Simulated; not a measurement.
## KI (Pm-3m): converging a phonon calculation

How do the frequencies of KI (Pm-3m) move with q mesh, k mesh and cutoff?

Main program and level: unnamed code; DFT LDA, scalar-relativistic, plane waves, PAW; PAW set soft_1.

## Step 1: The starting structure

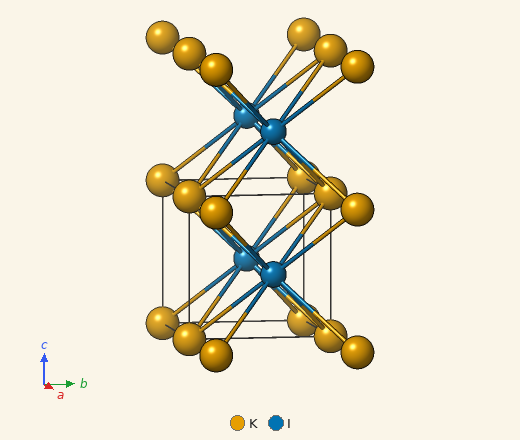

The cell as given, slightly off an axis (potassium orange, iodine blue). 2×1×2 cells are drawn. Some periodic images of atoms are drawn too.

Coordinates:

```cif
data_structure
_symmetry_space_group_name_H-M 'Pm-3m'
_symmetry_Int_Tables_number 221
_cell_length_a 4.1213
_cell_length_b 4.1213
_cell_length_c 4.1213
_cell_angle_alpha 90.000
_cell_angle_beta 90.000
_cell_angle_gamma 90.000
_cell_volume 70.00
loop_
_atom_site_label
_atom_site_type_symbol
_atom_site_symmetry_multiplicity
_atom_site_Wyckoff_symbol
_atom_site_fract_x
_atom_site_fract_y
_atom_site_fract_z
_atom_site_occupancy
K1 K 1 a 0.00000 0.00000 0.00000 1
I1 I 1 b 0.50000 0.50000 0.50000 1
```

## Step 2: Tight relaxation

Phonons need a cell at rest on their own settings, so the relaxation is repeated with tight tolerances on forces and stress on the k mesh and occupations of the first response run.

input.yaml

```yaml
crystal:
  lattice:
    - [4.1212982308, 0.0, 0.0]
    - [0.0, 4.1212982308, 0.0]
    - [0.0, 0.0, 4.1212982308]
  atoms:
    - { symbol: K, position: [0.0, 0.0, 0.0] }
    - { symbol: I, position: [0.5, 0.5, 0.5] }
kpoints:
  mp_grid: { grid: [8, 8, 8] }
hamiltonian:
  xc: lda
  pseudopotentials: { kind: paw, paw: { folder: soft_1 }, xc_functional: pbe }
scf:
  occupations: { method: fixed }
output:
  forces: true
  stress: true
  eigenvalues: true
  write_density: true
  write_potential: true
  elf: true
  volumetric_format: npy
relax:
  adjacent_minimum: "off"
  f_tol: 0.001
  max_steps: 60
  cell: { stress_tol: 0.01 }
```

Launch:

```sh
$ dft run input.yaml --threads 4 --pin off --max-ram 10240MiB --backend cpu --events-out ev --progress --plain --runs-dir out
```

Numbers of over 12 decimals in the logs are rounded to 6 here.

What it wrote:

```text
Engine: dft, x86_64-unknown-linux-gnu
Pseudopotentials: kind: paw
Pseudopotential: K, paw, valence charge 9, recommended cutoff 420 eV (normal), soft_1/K.paw
Pseudopotential: I, paw, valence charge 17, recommended cutoff 420 eV (normal), soft_1/I.paw
Functional definition: SPW92
  exchange = slater_x
  correlation = pw_c
Crystal: 2 atoms, lattice volume = 70.001 Å³
[...]
--- Relaxed structure (1 steps of the walk, 1 accepted, 1 SCFs on fresh bases) ---
  F+E_penalty+E_count = -8855.11311365 eV   max|allowed force component| = 1.594e-30 eV/Å   (the final SCF, on the basis selected at the relaxed cell)
  cell:  # Å, volume = 70.0007 Å³
    - [4.1212982308, 0.0, 0.0]
    - [0.0, 4.1212982308, 0.0]
    - [0.0, 0.0, 4.1212982308]
  atoms:
    - { symbol: K, position: [0.0, 0.0, 0.0] }
    - { symbol: I, position: [0.5, 0.5, 0.5] }
[key lines of the parts left out:]
SCF converged after 6 iterations
Free energy (F): -8855.113114 eV
Fermi energy:    4.893675 eV
P = ⅓ Tr σ = -0.0099 GPa (-0.099 kbar)
```

The job ended after 1.2 s (4 threads of Intel Xeon Platinum 8488C (Sapphire Rapids), shared host; peak memory 0.4 GiB).

Little changed from the start: no atom moved by 0.005 Å and no cell edge by 0.1 %.

This step gave:

- pressure: -0.009898 GPa
- gap on the k-mesh: 3.322 eV
- volume per atom: 35.00 Å³
- direct gap on mesh: 3.533 eV

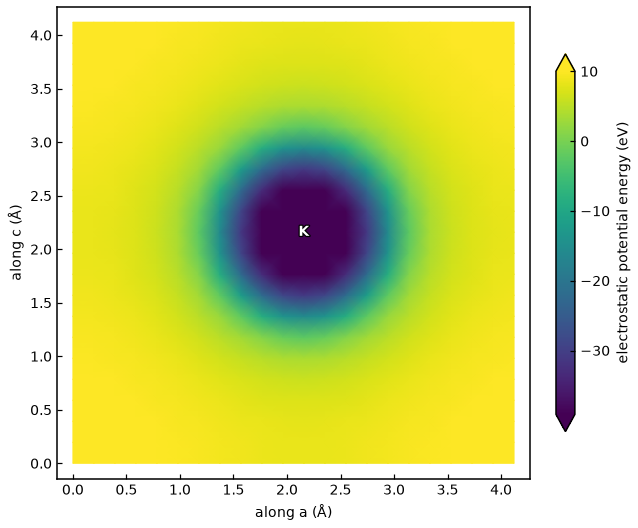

Electrostatic potential energy in the ac plane at fractional y = 0.000, with atoms of K within 0.2 Å of it. With pseudopotentials it is smooth inside the atoms' cores, unlike the true potential. The map starts off the cell's origin, so that atoms lie inside it.

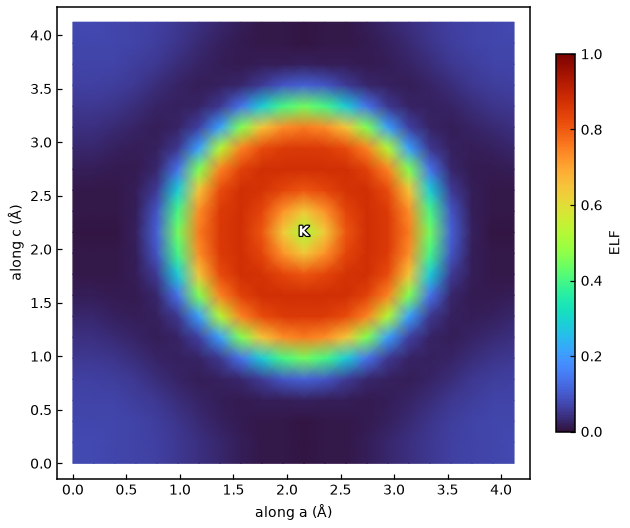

ELF in the ac plane at fractional y = 0.000, with atoms of K within 0.2 Å of it. It is the smooth field of the valence electrons, not physical close to the nuclei. The map starts off the cell's origin, so that atoms lie inside it.

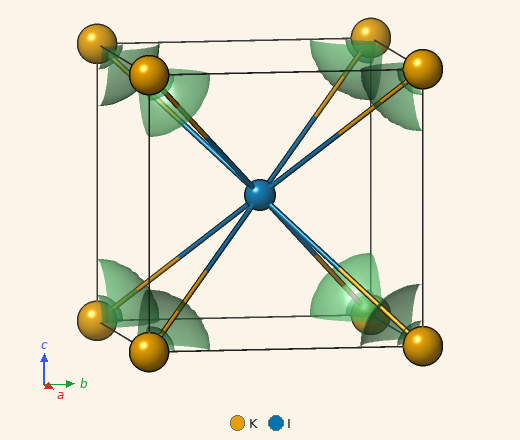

Surface of ELF = 0.8.

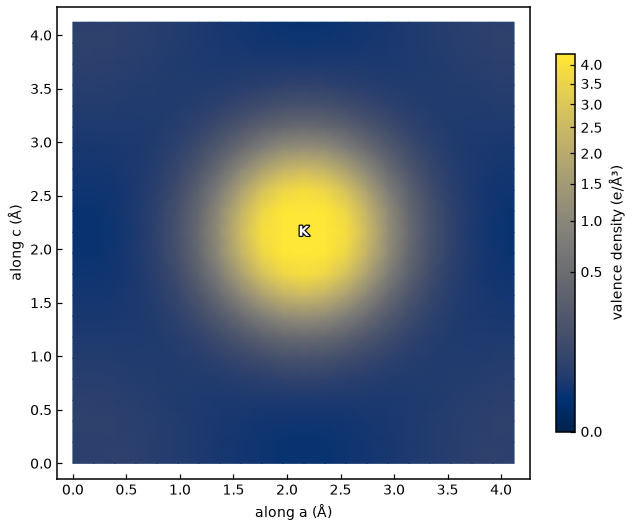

Valence density in the ac plane at fractional y = 0.000, with atoms of K within 0.2 Å of it. It is the smooth field of the valence electrons, not physical close to the nuclei. The map starts off the cell's origin, so that atoms lie inside it. The colour scale is stretched toward low values.

The forces vanish by symmetry and the pressure is -0.010 GPa, within the tolerances set. The cell now holds 35.00 Å³/atom.

## Step 3: The dispersion

Stability and thermal properties need the whole zone. Linear response on a 4×4×4 q mesh gives force constants as far as a supercell of that size would, and the tensors from the zone-centre run are typed in so that the long-range dipole term is interpolated apart.

input.yaml, the sections that differ from step 2:

```yaml
output:
  eigenvalues: true
phonons:
  method: dfpt
  qmesh: [4, 4, 4]
  temperatures: { t_max: 1000, t_step: 50 }
  qpath:
    path:
      - [[0.0, 0.0, 0.0], [0.0, 0.5, 0.0], [0.5, 0.5, 0.0], [0.0, 0.0, 0.0], [0.5, 0.5, 0.5], [0.0, 0.5, 0.0]]
      - [[0.5, 0.5, 0.5], [0.5, 0.5, 0.0]]
    npoints: 10
  non_analytic_term:
    high_frequency_dielectric_tensor: [[3.5745, 0.0, 0.0], [0.0, 3.5745, 0.0], [0.0, 0.0, 3.5745]]
    born_effective_charges:
      - { species: K, tensor: [[1.2233, 0.0, 0.0], [0.0, 1.2233, 0.0], [0.0, 0.0, 1.2233]] }
      - { species: I, tensor: [[-1.2233, 0.0, 0.0], [0.0, -1.2233, 0.0], [0.0, 0.0, -1.2233]] }
    source: "zone-centre run at this cell"
# crystal, kpoints, hamiltonian, scf: as in step 2
# relax: removed
```

What it wrote:

```text
[...]
Crystal: 2 atoms, lattice volume = 70.001 Å³
Basis set: ecut = 420 eV, 1357 PW (Γ), exchange–correlation on 60×60×60 points (8 copies of the dense FFT grid, shifted against one another)
Bands: 17, of which v1, the nominal top of the filled ones, is band 13 counted from 1 (12 counted from 0)
Symmetry: 48 space group operations
k-points: 35 of 512
[...]
SCF iter   1: F=—  HF=-8856.382676 eV  |F-HF|=—  |Δ(HF+E_count)|=         —  Δρ=4.63e-2  dr2=3.00e0  ethr=3.10e-3  ⟨swp⟩=4.2  Hψ=2695  notcnv=0  defer=51
[...]
SCF iter   9: F=-8855.113114 eV  HF=-8855.113114 eV  |F-HF|=1.09e-11  |Δ(HF+E_count)|=  4.07e-10  Δρ=1.23e-7  dr2=8.65e-12  ethr=1.00e-12  ⟨swp⟩=10.9  Hψ=4822  notcnv=0
SCF 1 converged in 9 iterations: F = -8855.113114 eV  dr2 = 8.65e-12
[...]
NSCF: frozen V_eff on 35 k-points
[...]
DFPT response loops at q = (0, 0, 0) (fractional): preconditioner auto → none (the input reference at scf.mixing.eps_inf says where Resta's filter doesn't serve); β = 0.50; Broyden in place of MSR1
[...]
SCF converged after 9 iterations
Free energy (F): -8855.113114 eV
[...]
Internal energy: -8855.113114 eV  (E = F + TS)
E sigma→0 (E₀):  -8855.113114 eV
Fermi energy:    4.893675 eV
[...]
--- Band table (eV; the first three rows and the last of 35) ---
  k-point 0: bands = [... 9 lower, -6.7266, 4.4536, 4.4536, 4.4536, 8.2159, 9.1788, 9.1788, 13.2545]
  k-point 1: bands = [... 9 lower, -6.6380, 3.9361, 4.4615, 4.4615, 8.6138, 9.2998, 9.6808, 13.1931]
  k-point 2: bands = [... 9 lower, -6.4459, 3.0228, 4.4802, 4.4802, 9.2894, 9.6569, 10.9225, 13.1282]
  k-point 34: bands = [... 9 lower, -6.0075, 2.8036, 2.8036, 2.8036, 10.3878, 10.3878, 10.3878, 13.9785]
--- Phonons (Γ-DFPT): 2 representative perturbations + reference (Σ response iterations 6) ---
  ASR residual: 1.722e-5 → 0.000e0 eV/Å²; symmetrization residual: 2.352e-6 eV/Å²
  ASR residual per site (eV/Å²): 9.23e-7 1.72e-5
  Γ frequencies (cm⁻¹): 0.00 0.00 0.00 88.12 88.12 88.12
--- Phonons (arbitrary-q DFPT): 10 irreducible q on the 4×4×4 mesh ---
  q = [0.0000, 0.0000, 0.0000] (star 1, of the zone-centre solve; hermiticity 5.51e-6, symmetrization 5.90e-11): -0.00 -0.00 -0.00 88.12 88.12 88.12
  q = [0.0000, 0.0000, 0.2500] (star 6, 4 solved perturbations in 640 linear systems a pass and spin channel, the states on 200 of 512 k-point pairs; hermiticity 3.28e-6, symmetrization 1.49e-11): 24.08 24.08 58.91 81.87 81.87 135.44
[...]
q = [0.0000, 0.2500, -0.5000] (star 12, 6 solved perturbations on 200 of 512 k-point pairs; hermiticity 3.07e-6, symmetrization 1.69e-13): 33.60 61.03 70.40 71.41 95.77 117.77
[...]
sum rule: each row above includes the acoustic sum rule's correction from the zone centre's row sums; it moved no ω² by more than (0.19 cm⁻¹)²
  mesh force constants: q→R imaginary residual 1.56e-18; ASR residual 1.722e-5 → 0.000e0 eV/Å²; symmetrization residual 6.661e-16 eV/Å²
  interpolated dispersion: 63 rows × 6 modes
  density of states and harmonic sums: on the 16×16×16 q-mesh, interpolated from the force constants of a 4×4×4 supercell (with the dipole–dipole term of supplied tensors)
  largest difference from the sums on the solved wave vectors: F 1.17e-2 eV, S 1.57e-5 and C_V 3.97e-6 eV/K
  zero-point energy: 0.028164 eV/cell   skipped modes (ω ≤ 0): 3   left out of the sums: 1.22e-4 of the cell's modes: C_V's classical limit lies that fraction below 3 k_B per atom; for a crystal, a wire or a layer, F and S can be off by more, and a phonons.interpolated_qmesh denser along its periods is the remedy for the sampling
```

The job ended after 92 s (4 threads; peak memory 1.1 GiB; 5.8 min of CPU time).

Reading the cycles: dr2 is the Hartree energy of the density residual (eV), the measure of convergence; HF is the Harris–Foulkes estimate of the energy, which meets the free energy F at convergence.

Numbers from this step:

| Item | Value |
| --- | --- |
| sum-rule residual before enforcement | 1.72e-5 eV/Å² |
| lowest frequency on the path | 0 cm⁻¹ |
| point group | m-3m |
| highest frequency on the path or at a solved wavevector | 137.5 cm⁻¹ |
| mean frequency | 75.7 cm⁻¹ |
| Debye temperature (second moment) | 149 K |
| logarithmic mean frequency | 70.4 cm⁻¹ |
| highest optical mode at the zone centre (no LO-TO term) | 88.12 cm⁻¹ |
| lowest optical zone-centre mode | 88.12 cm⁻¹ |
| lowest mode on the q mesh (acoustic modes at Γ apart) | 24.08 cm⁻¹ |
| zero-point energy per atom | 14.08 meV |
| heat capacity at 300 K | 24.64 J/(mol atoms K) |
| vibrational entropy at 300 K | 52.19 J/(mol atoms K) |

Frequencies (cm⁻¹) solved at each irreducible wavevector; negative means imaginary. Frequencies by wavevector, by row:

```csv
q in reciprocal lattice units,star,mode 1,mode 2,mode 3,mode 4,mode 5,mode 6
0 0 0,1,0,0,0,88.1,88.1,88.1
0 0 0.25,6,24.1,24.1,58.9,81.9,81.9,135.4
0 0 -0.5,3,37.9,37.9,73.1,73.1,81.9,137.5
0 0.25 0.25,12,28.6,50.3,66.7,77.2,98.8,113.9
0 0.25 -0.5,12,33.6,61,70.4,71.4,95.8,117.8
0 -0.5 -0.5,3,28.1,65.7,65.7,69.7,108.4,108.4
0.25 0.25 0.25,8,54.5,54.5,66.9,94.2,94.2,101.4
0.25 0.25 -0.5,12,58.9,59.5,68.7,88.5,94.4,109.4
0.25 -0.5 -0.5,6,57.5,68.7,68.7,88,105.4,105.4
-0.5 -0.5 -0.5,1,71.6,71.6,71.6,102.4,102.4,102.4
```

Interpolated from a 4×4×4 q mesh, with the LO-TO term (at Γ the limit along the path; where Γ stands inside the path, tables give the limit on arrival). The phonon branches at the labelled points (cm⁻¹):

```
    point  branch 1  branch 2  branch 3  branch 4  branch 5  branch 6
        Γ         0         0         0        88        88       133
        X        38        38        73        73        82       138
        M        28        66        66        70       108       108
        Γ         0         0         0        88        88       133
        R        72        72        72       102       102       102
        X        38        38        73        73        82       138
jump to R        72        72        72       102       102       102
        M        28        66        66        70       108       108
```

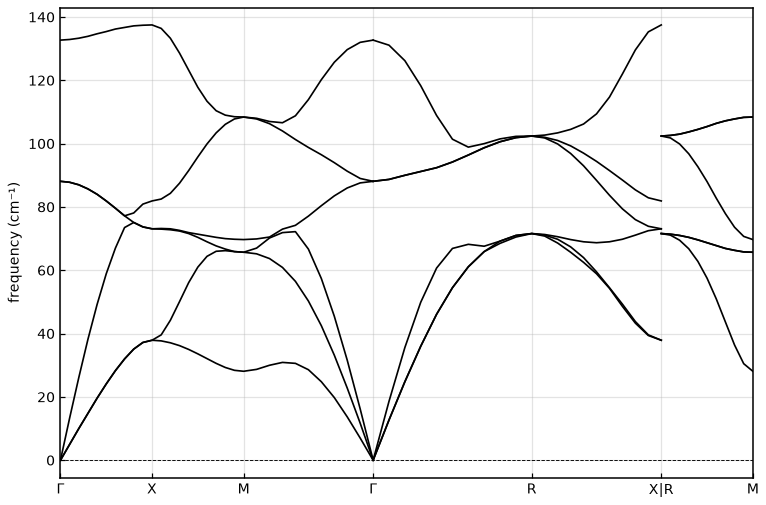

Phonon branches along the path.

Symmetry leaves 10 wavevectors to solve. The lowest mode among them, the acoustic zeros apart, lies at q = (0, 0, 0.25) and is real, 24.1 cm⁻¹.

## Step 4: Another q mesh, q mesh 2×2×2

The q mesh is changed to 2×2×2, to see how far the force constants must reach.

input.yaml: that of step 3 with these lines changed.

```diff
@@ -19,3 +19,3 @@
   method: dfpt
-  qmesh: [4, 4, 4]
+  qmesh: [2, 2, 2]
   temperatures: { t_max: 1000, t_step: 50 }
```

What it wrote:

```text
[...]
Crystal: 2 atoms, lattice volume = 70.001 Å³
Basis set: ecut = 420 eV, 1357 PW (Γ), exchange–correlation on 60×60×60 points (8 copies of the dense FFT grid, shifted against one another)
Bands: 17, of which v1, the nominal top of the filled ones, is band 13 counted from 1 (12 counted from 0)
Symmetry: 48 space group operations
k-points: 35 of 512
[...]
SCF iter   1: F=—  HF=-8856.382676 eV  |F-HF|=—  |Δ(HF+E_count)|=         —  Δρ=4.63e-2  dr2=3.00e0  ethr=3.10e-3  ⟨swp⟩=4.2  Hψ=2695  notcnv=0  defer=51
[...]
SCF iter   9: F=-8855.113114 eV  HF=-8855.113114 eV  |F-HF|=1.09e-11  |Δ(HF+E_count)|=  4.07e-10  Δρ=1.23e-7  dr2=8.65e-12  ethr=1.00e-12  ⟨swp⟩=10.9  Hψ=4822  notcnv=0
SCF 1 converged in 9 iterations: F = -8855.113114 eV  dr2 = 8.65e-12
[...]
SCF converged after 9 iterations
Free energy (F): -8855.113114 eV
[...]
Internal energy: -8855.113114 eV  (E = F + TS)
E sigma→0 (E₀):  -8855.113114 eV
Fermi energy:    4.893675 eV
[...]
--- Band table (eV; the first three rows and the last of 35) ---
  k-point 0: bands = [... 9 lower, -6.7266, 4.4536, 4.4536, 4.4536, 8.2159, 9.1788, 9.1788, 13.2545]
  k-point 1: bands = [... 9 lower, -6.6380, 3.9361, 4.4615, 4.4615, 8.6138, 9.2998, 9.6808, 13.1931]
  k-point 2: bands = [... 9 lower, -6.4459, 3.0228, 4.4802, 4.4802, 9.2894, 9.6569, 10.9225, 13.1282]
  k-point 34: bands = [... 9 lower, -6.0075, 2.8036, 2.8036, 2.8036, 10.3878, 10.3878, 10.3878, 13.9785]
[...]
ASR residual: 1.722e-5 → 0.000e0 eV/Å²; symmetrization residual: 2.352e-6 eV/Å²
  ASR residual per site (eV/Å²): 9.23e-7 1.72e-5
  Γ frequencies (cm⁻¹): 0.00 0.00 0.00 88.12 88.12 88.12
--- Phonons (arbitrary-q DFPT): 4 irreducible q on the 2×2×2 mesh ---
[...]
interpolated dispersion: 63 rows × 6 modes
[...]
```

Elapsed: 21 s, on 4 threads; peak memory 0.7 GiB; 75 s of CPU time.

Numbers from this step:

```yaml
mean_frequency: 75.4 cm⁻¹
logarithmic_mean_frequency: 69.4 cm⁻¹
lowest_mode_on_the_q_mesh_acoustic_modes_at_gamma_apart: 28.1 cm⁻¹
zero_point_energy_per_atom: 14.03 meV
heat_capacity_at_300_k: 24.63 J/(mol atoms K)
vibrational_entropy_at_300_k: 52.52 J/(mol atoms K)
```

Frequencies (cm⁻¹) solved at each irreducible wavevector; negative means imaginary. Frequencies by wavevector, by row:

```
q in reciprocal lattice units  star  mode 1  mode 2  mode 3  mode 4  mode 5  mode 6
                        0 0 0     1       0       0       0    88.1    88.1    88.1
                     0 0 -0.5     3    37.9    37.9    73.1    73.1    81.9   137.5
                  0 -0.5 -0.5     3    28.1    65.7    65.7    69.7   108.4   108.4
               -0.5 -0.5 -0.5     1    71.6    71.6    71.6   102.4   102.4   102.4
```

Interpolated from a 2×2×2 q mesh, rough between the solved points, with the LO-TO term (at Γ the limit along the path; where Γ stands inside the path, tables give the limit on arrival). Phonon branches along the path, in cm⁻¹:

```csv
point,branch 1,branch 2,branch 3,branch 4,branch 5,branch 6
Γ,0,0,0,88,88,133
X,38,38,73,73,82,138
M,28,66,66,70,108,108
Γ,0,0,0,88,88,133
R,72,72,72,102,102,102
X,38,38,73,73,82,138
jump to R,72,72,72,102,102,102
M,28,66,66,70,108,108
```

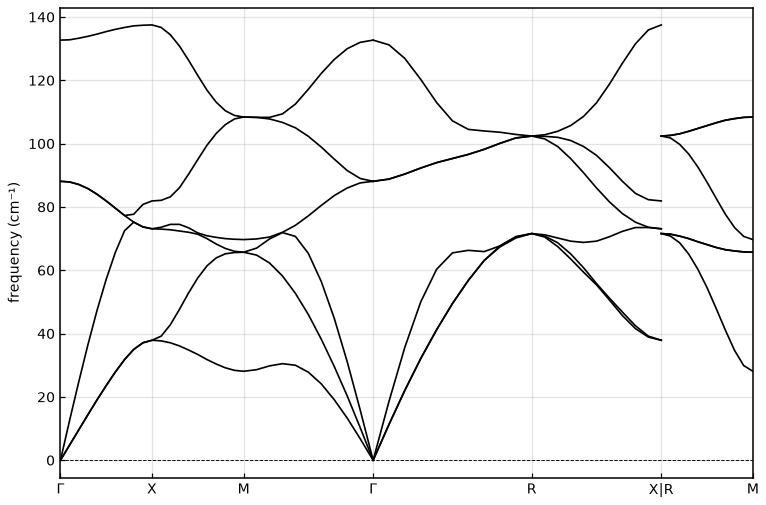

Phonon branches along the path.

The mean frequency is 75.4 cm⁻¹, -0.3 cm⁻¹ against the base run.

On this path the spectrum ends at 138 cm⁻¹ (at X). No branch goes imaginary on this path.

## Step 5: Another q mesh, k-mesh 9×9×9, q mesh 3×3×3

The q mesh is changed to 3×3×3, to see how far the force constants must reach; the k mesh is 9×9×9, against 8×8×8 in the base run, so that the q mesh divides it.

input.yaml: that of step 4 with these lines changed.

```diff
@@ -9,3 +9,3 @@
 kpoints:
-  mp_grid: { grid: [8, 8, 8] }
+  mp_grid: { grid: [9, 9, 9] }
 hamiltonian:
@@ -19,3 +19,3 @@
   method: dfpt
-  qmesh: [2, 2, 2]
+  qmesh: [3, 3, 3]
   temperatures: { t_max: 1000, t_step: 50 }
```

What it wrote:

```text
[...]
Crystal: 2 atoms, lattice volume = 70.001 Å³
Basis set: ecut = 420 eV, 1357 PW (Γ), exchange–correlation on 60×60×60 points (8 copies of the dense FFT grid, shifted against one another)
Bands: 17, of which v1, the nominal top of the filled ones, is band 13 counted from 1 (12 counted from 0)
Symmetry: 48 space group operations
k-points: 35 of 729
[...]
k-point 34: bands = [... 9 lower, -6.0304, 2.8424, 2.8424, 2.8680, 10.2314, 10.4065, 10.4065, 13.8365]
[...]
ASR residual: 3.860e-5 → 0.000e0 eV/Å²; symmetrization residual: 2.112e-6 eV/Å²
  ASR residual per site (eV/Å²): 1.50e-5 3.86e-5
  Γ frequencies (cm⁻¹): 0.00 0.00 0.00 88.12 88.12 88.12
--- Phonons (arbitrary-q DFPT): 4 irreducible q on the 3×3×3 mesh ---
[...]
interpolated dispersion: 63 rows × 6 modes
[...]
[key lines of the parts left out:]
SCF converged after 9 iterations
Free energy (F): -8855.113150 eV
Fermi energy:    4.867646 eV
```

Wall time 44 s (4 threads); peak memory 1.3 GiB; 2.8 min of CPU time.

The mean frequency is 75.6 cm⁻¹, -0.1 cm⁻¹ against the base run, whose k mesh differs too.

[end of part 1 of 4]

[Logs are printed without paths, hosts, clocks, repeated set-up lines and the standing remarks that a program may print on its own settings, such as how far it seeks lower states.]

[Hosts, paths, dates, database ids (printed as entryN), source tags and the programs' standing remarks are cut or masked in the printed files.]
